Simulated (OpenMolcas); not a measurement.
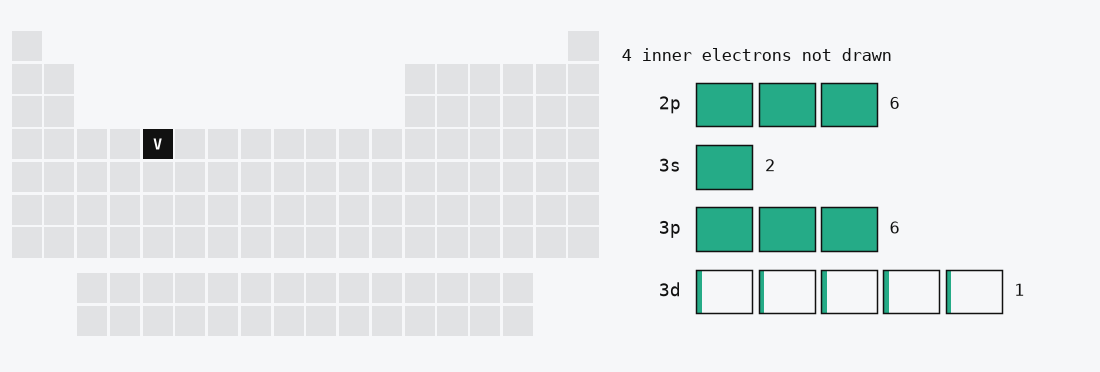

*Left, the place of vanadium in the periodic table; right, the outer shells of the leading configuration of the lowest level: a box for each of the 2l + 1 orbitals, shaded by the share of the shell that is filled, with the electron count at the right.*

## Multiconfigurational calculation for V⁴⁺

- system: V⁴⁺, among 6 point charges of −1.5 e at 2.05 Å, trigonal antiprism (D3d), axial distortion 1.04, whose field is part of the energies.
- method: state-averaged CASSCF, active space 1 electron in the shell 3d, basis ANO-RCC-VDZP, DKH2 scalar Hamiltonian, spin-orbit coupling by RASSI with atomic mean-field integrals (OpenMolcas)

## Input
```
&GATEWAY
Coord
1

V 0.0 0.0 0.0
Basis=ANO-RCC-VDZP
Group=XYZ
NoMove
AngMom=0.0 0.0 0.0
AMFI
XField
3 Angstrom 0
0.000000 1.717812 1.118759 -1.500000
1.487669 -0.858906 1.118759 -1.500000
1.487669 0.858906 -1.118759 -1.500000
&SEWARD
&RASSCF
FileOrb=start.orb
Symmetry=1
Spin=2
nActEl=1 0 0
Inactive=3 6
Ras2=5 0
CIRoot=5 5 1
SDav=5
CIMx=300
Iter=120 100
PrWF=0.3
OrbListing=Nothing
MaxOrb=0
>>> COPY $Project.JobIph JOB001
&RASSI
NrOfJobIphs=1 5
1 2 3 4 5
IphNames
JOB001
EJob
SpinOrbit
DIPRint=1.0
SOCoupling=1000.0
Subsets=2
Property=9
'ANGMOM' 1 'ANGMOM' 2 'ANGMOM' 3 'MLTPL  1' 1 'MLTPL  1' 2 'MLTPL  1' 3
'AMFI' 1 'AMFI' 2 'AMFI' 3
SOProperty=3
'ANGMOM' 1 'ANGMOM' 2 'ANGMOM' 3
```

The file start.orb holds starting orbitals from an earlier step. A driver script formed the levels outside the program, from RASSI's spin-orbit matrix and the active-space energies, averaged over the components of each term or state.

Hardware: 1 thread of Arm Neoverse V2, 24 GiB of memory available, shared host.

Command:
```bash
OMP_NUM_THREADS=1 MOLCAS_MEM=1689 MOLCAS_PROJECT=a pymolcas a.inp > a.log  # once for each step of the input, in one work folder
```

## The program's output (extracts)
```
--- SEWARD ---
Basis set label: V.ANO-RCC...5S4P2D1F.

      Electronic valence basis set:
      ------------------
      Associated Effective Charge  23.000000 au
      Associated Actual Charge     23.000000 au
      Nuclear Model: Point charge

      Shell  nPrim  nBasis  Cartesian Spherical Contaminant
         s      21       5        X
         p      15       4        X
         d      10       2                 X
         f       6       1                 X
                  Relativistic Douglas-Kroll-Hess integrals:
                    - DKH order of Hamiltonian: 2
                    - DKH order of Properties : 0
                  Atomic mean-field integrals
--- RASSCF ---
Wave function specifications:
      -----------------------------

      Number of closed shell electrons          18
      Number of electrons in active shells       1
      Max number of holes in RAS1 space          0
      Max nr of electrons in RAS3 space          0
      Number of inactive orbitals                9
      Number of active orbitals                  5
      Number of secondary orbitals              20
      Spin quantum number                      0.5
      State symmetry                             1
Orbital specifications:
      -----------------------

      Symmetry species                           1   2
                                                ag  au
      Frozen orbitals                            0   0
      Inactive orbitals                          3   6
      Active orbitals                            5   0
      RAS1 orbitals                              0   0
      RAS2 orbitals                              5   0
      RAS3 orbitals                              0   0
      Secondary orbitals                         7  13
      Deleted orbitals                           0   0
      Number of basis functions                 15  19
      Number of CSFs                             5
      Number of root(s) required                 5
      Iter CI   SX   CI       RASSCF       Energy    max ROT     max BLB   max BLB  Level Ln srch  Step   QN
          iter iter root      energy       change     param      element    value   shift minimum  type update
 Nr of preliminary CI iterations:   1
        1   1    7    0  -953.70569172    0.00E+00  -3.06E-01*   4  10 2 -5.31E-01*  0.19   0.00    SX    NO
        2   1    5    0  -953.97825313   -2.73E-01* -7.13E-03    6  12 2  5.93E-02*  0.32   0.00    SX    NO
        3   1    5    0  -953.97988096   -1.63E-03* -3.04E-03    4   7 2  4.69E-03*  0.31   0.00    SX    NO
        4   1    4    0  -953.97990583   -2.49E-05* -1.18E-04    6  12 2  9.19E-04*  0.31   0.00    SX    NO
        5   1    4    0  -953.97990641   -5.80E-07* -5.29E-05    4   7 2  1.59E-04*  0.31   1.15    QN   YES
        6   1    4    0  -953.97990643   -1.72E-08* -3.28E-05    3  12 2 -6.45E-06   0.31   0.97    QN   YES
        7   1    3    0  -953.97990643   -1.14E-10   1.05E-05    6  10 1 -1.47E-06   0.31   0.74    QN   YES
      Convergence after  7 iterations
        8   1    3    0  -953.97990643   -1.97E-11   1.05E-05    4  10 2 -3.15E-07   0.31   0.74    QN   YES
      Natural orbitals and occupation numbers for root  1
      sym 1:   0.000000   0.000000   1.000000   0.000000  -0.000000
      Natural orbitals and occupation numbers for root  2
      sym 1:   0.000000   0.000000   0.000000   0.000000   1.000000
      Natural orbitals and occupation numbers for root  3
      sym 1:   0.000000   1.000000   0.000000   0.000000   0.000000
::    RASSCF root number  1 Total energy:   -953.98754648
::    RASSCF root number  2 Total energy:   -953.98392077
::    RASSCF root number  3 Total energy:   -953.98392076
::    RASSCF root number  4 Total energy:   -953.97207207
::    RASSCF root number  5 Total energy:   -953.97207206
--- RASSI ---
SPIN-FREE ENERGIES:
  (Shifted by EMIN (a.u.) =       -953.9875464833)

 SF State       Relative EMIN(au)   Rel lowest level(eV)    D:o, cm**(-1)      L_eff

     1             0.0000000000        0.0000000000              0.0000         2.0
     2             0.0036257129        0.0986606746            795.7520         2.0
     3             0.0036257203        0.0986608762            795.7536         2.0
     4             0.0154744132        0.4210802344           3396.2411         2.0
     5             0.0154744219        0.4210804710           3396.2430         2.0
     Dipole printing threshold changed to   1.00000000E+00
Eigenvalues of complex Hamiltonian:
   -----------------------------------
  (Shifted by EMIN (a.u.) =       -953.9875464833)

 SO State       Relative EMIN(au)   Rel lowest level(eV)    D:o, cm**(-1)     J-value

     1            -0.0003022155        0.0000000000              0.0000         1.9
     2            -0.0003022155        0.0000000000              0.0000         1.9
     3             0.0032667324        0.0971160206            783.2935         1.4
     4             0.0032667324        0.0971160206            783.2935         1.4
     5             0.0040331800        0.1179721223            951.5093         1.9
     6             0.0040331800        0.1179721223            951.5093         1.9
     7             0.0152918781        0.4243369052           3422.5080         1.7
     8             0.0152918781        0.4243369052           3422.5080         1.7
     9             0.0159106933        0.4411757228           3558.3222         1.5
    10             0.0159106933        0.4411757228           3558.3222         1.5
Weights of the five most important spin-orbit-free states for each spin-orbit state.

 SO State  Total energy (au)           Spin-free states, spin, and weights
 -------------------------------------------------------------------------------------------------------
    1        -0.000302       1 0.5  0.9379    2 0.5  0.0289    3 0.5  0.0289    4 0.5  0.0022    5 0.5  0.0022
    2        -0.000302       1 0.5  0.9379    2 0.5  0.0289    3 0.5  0.0289    4 0.5  0.0022    5 0.5  0.0022
    3         0.003267       2 0.5  0.4936    3 0.5  0.4936    4 0.5  0.0064    5 0.5  0.0064    1 0.5  0.0000
    4         0.003267       2 0.5  0.4936    3 0.5  0.4936    4 0.5  0.0064    5 0.5  0.0064    1 0.5  0.0000
    5         0.004033       3 0.5  0.4692    2 0.5  0.4692    1 0.5  0.0593    5 0.5  0.0012    4 0.5  0.0012
    6         0.004033       3 0.5  0.4692    2 0.5  0.4692    1 0.5  0.0593    5 0.5  0.0012    4 0.5  0.0012
    7         0.015292       4 0.5  0.4936    5 0.5  0.4936    2 0.5  0.0064    3 0.5  0.0064    1 0.5  0.0000
    8         0.015292       4 0.5  0.4936    5 0.5  0.4936    2 0.5  0.0064    3 0.5  0.0064    1 0.5  0.0000
    9         0.015911       5 0.5  0.4967    4 0.5  0.4966    1 0.5  0.0028    3 0.5  0.0020    2 0.5  0.0020
   10         0.015911       5 0.5  0.4967    4 0.5  0.4966    1 0.5  0.0028    3 0.5  0.0020    2 0.5  0.0020
 -------------------------------------------------------------------------------------------------------
```

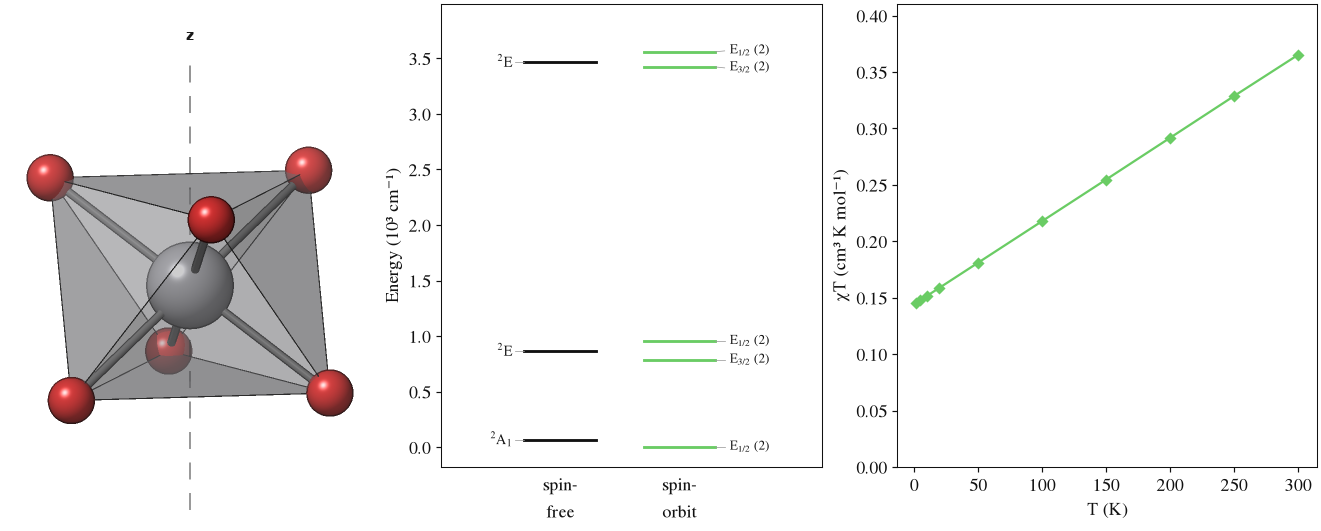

*V⁴⁺ (3d) among 6 point charges of −1.5 e at 2.05 Å, arranged as: trigonal antiprism (D3d), axial distortion 1.04, with its levels and susceptibility. Labels give the representation in O, Td, D4 or D3 as the site allows (double group for half-integer spin) where it could be assigned and, in brackets, the degeneracy; spin-free states, where drawn, share the zero of the spin-orbit levels. Powder susceptibility by Van Vleck's formula.*

The ground level is E₁/₂, a Kramers doublet, 100 % from states of spin multiplicity 2. Its principal g values are 0.83, 0.83 and 1.80, easy-axis. The next level lies at 783 cm⁻¹ (E₃/₂). The lowest spin-free state is ²A₁, from the free-ion D term; of the same spin there follow at 796 cm⁻¹ (²E) and 3,400 cm⁻¹ (²E) above it. χT is 0.146 cm³ K mol⁻¹ at 2 K and 0.365 at 300 K, an effective moment of 1.71 μB.

## Key numbers

- outcome: converged
- energy of the lowest spin-free term: −953.98755 hartree
- energy of the lowest spin-orbit level: −953.98785 hartree
- largest spread among components of a term: 0.0 cm⁻¹
- wall time: 1.2 s

## Notes

Caveats: point charges lack covalency, field too small at true ligand charges.
